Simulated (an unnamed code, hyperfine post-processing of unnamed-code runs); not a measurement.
# Reading the 7Li spectrum of LiMnP2O7

Calculated values: DFT, PBEsol+U, plane-wave PAW, default files (PAW set soft_2), collinear spin, scalar-relativistic (unnamed code), contact and point-dipole shifts scaled to 340 K with Θ = 0 K (a pure Curie law); spin-only moments, above the ordering temperature.

```cif
data_structure
_symmetry_space_group_name_H-M 'P 1'
_symmetry_Int_Tables_number 1
_cell_length_a 4.7267
_cell_length_b 8.1616
_cell_length_c 7.0018
_cell_angle_alpha 90.000
_cell_angle_beta 109.404
_cell_angle_gamma 90.000
_cell_volume 254.77
loop_
_atom_site_label
_atom_site_type_symbol
_atom_site_fract_x
_atom_site_fract_y
_atom_site_fract_z
_atom_site_occupancy
Mn1 Mn 0.78650 0.25664 0.77237 1
Mn2 Mn 0.21350 0.75664 0.22763 1
P3 P 0.59698 0.93577 0.98742 1
P4 P 0.40302 0.43577 0.01258 1
P5 P 0.20468 0.04649 0.59238 1
P6 P 0.79532 0.54649 0.40762 1
O7 O 0.38903 0.20276 0.60128 1
O8 O 0.61097 0.70276 0.39872 1
O9 O 0.12692 0.96452 0.38845 1
O10 O 0.87308 0.46452 0.61155 1
O11 O 0.92388 0.08147 0.64829 1
O12 O 0.07612 0.58147 0.35171 1
O13 O 0.75493 0.09932 0.01346 1
O14 O 0.24507 0.59932 0.98654 1
O15 O 0.37804 0.93213 0.10758 1
O16 O 0.62196 0.43213 0.89242 1
O17 O 0.80746 0.78709 0.02529 1
O18 O 0.19254 0.28709 0.97471 1
O19 O 0.40105 0.91249 0.75189 1
O20 O 0.59895 0.41249 0.24811 1
Li21 Li 0.17557 0.12023 0.17928 1
Li22 Li 0.82443 0.62023 0.82072 1
```

7Li MAS at 9.4 T (155.6 MHz), 30 kHz, 340 K; contact and dipolar shift alone, no orbital or quadrupolar part; lines under 1.5 % of the strongest are left out. NMR lines, with heights relative to the strongest:

```
position (ppm)  intensity
        -914.4        3.6
        -721.5         13
        -528.7         37
        -335.8         66
        -143.0         83
          49.9         89
         242.8        100
         435.6         66
         628.5         48
         821.3         68
        1014.2         42
        1207.1         20
        1399.9        6.6
        1592.8        1.8
```

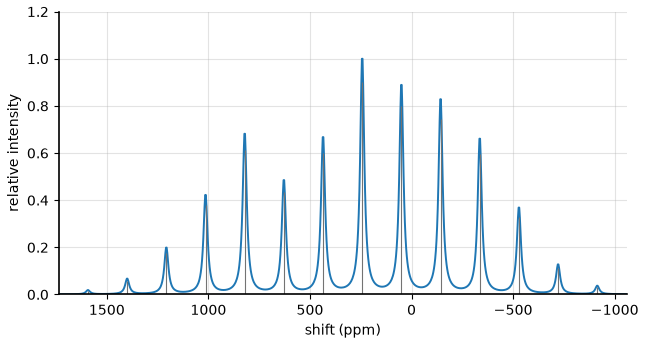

The NMR spectrum, broadened with Lorentzians of width 24 ppm; bars mark the lines.

Q: Find the isotropic shifts among the lines and assign them to the Li sites.

Sidebands are spaced by 193 ppm (the spinning rate over the resonance of 155.6 MHz). An isotropic line need not be the tallest: it is the area-weighted centre of its own family of sidebands, and the one that stays put when the rate is changed. Isotropic shifts: 243 ppm for atom 21 and the 1 atom equivalent to it (2 Mn through links of 92 to 100° (4)), reduced anisotropy 1036 ppm.

Cost of the run (unnamed code, SCF and fields at the nuclei, PBEsol+U, spin-polarised, LiMnP2O7, 22 atoms, k-mesh 5×3×3, cutoff 420 eV): 33 s of wall time on 4 threads of Intel Xeon Platinum 8375C at 2.90GHz (Ice Lake), shared host.

[Logs are printed without paths, hosts, clocks, repeated set-up lines and the standing remarks that a program may print on its own settings, such as how far it seeks lower states.]

[Hosts, paths, dates, database ids (printed as entryN), source tags and the programs' standing remarks are cut or masked in the printed files.]
